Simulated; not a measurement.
System: GaGeTe, space group R-3m (No. 166), 6 atoms in the primitive cell.

```
Te Ge Ga
1.0
     2.03608    1.17553   12.00491
    -2.03608    1.17553   12.00491
     0.00000   -2.35107   12.00491
Te Ge Ga
2 2 2
Direct
  0.88637 0.88637 0.88637
  0.11363 0.11363 0.11363
  0.67776 0.67776 0.67776
  0.32224 0.32224 0.32224
  0.74541 0.74541 0.74541
  0.25459 0.25459 0.25459
```

PBEsol, built-in PAW, spin-orbit coupling, no magnetisation, 8×8×8 k mesh, 420 eV cutoff.

What does the calculation give for the electronic structure? The path is Γ–L–B1|B–Z–Γ–X|Q–F–P1–Z|L–P.

A semiconductor. The gap along this path is 0.14 eV and direct: both edges lie at Z. The top valence band spans 2.2 eV and the lowest conduction band 1.6 eV. The direct gaps are 2.11 eV at P, 2.11 eV at P1 and 1.98 eV at F.

The PAW data sets were made with another functional. LDA, GGA and most meta-GGA functionals understate gaps. The cell is a database's computed one. In reduced coordinates of the cell that was run, L is (0.5, 0, 0), B1 is (0.5, 0.173, −0.173), B is (0.827, 0.5, 0.173), Z is (0.5, 0.5, 0.5), X is (0.337, 0, −0.337), Q is (0.663, 0.337, 0), F is (0.5, 0.5, 0), P1 is (0.663, 0.663, 0.173) and P is (0.827, 0.337, 0.337).

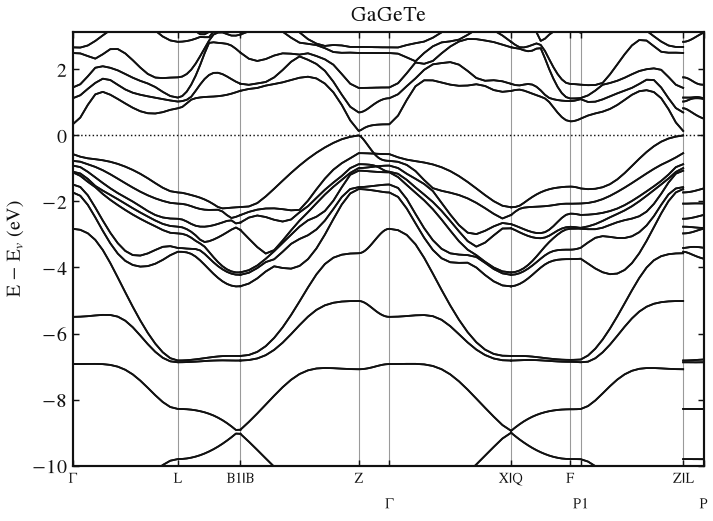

Band structure. Energies are counted from the top of the valence band.

Cost: the PBEsol band structure with spin-orbit coupling behind this (6 atoms in its input) took 10 min of wall time on 2 threads of AMD EPYC (Zen 3), with a peak memory of 2.4 GiB. The command was `dft run input.yaml --threads 2 --pin off --max-ram 5632MiB --backend cpu --events-out ev --progress --plain --runs-dir out`. The host was shared, so the time is rough. The program was a development build.
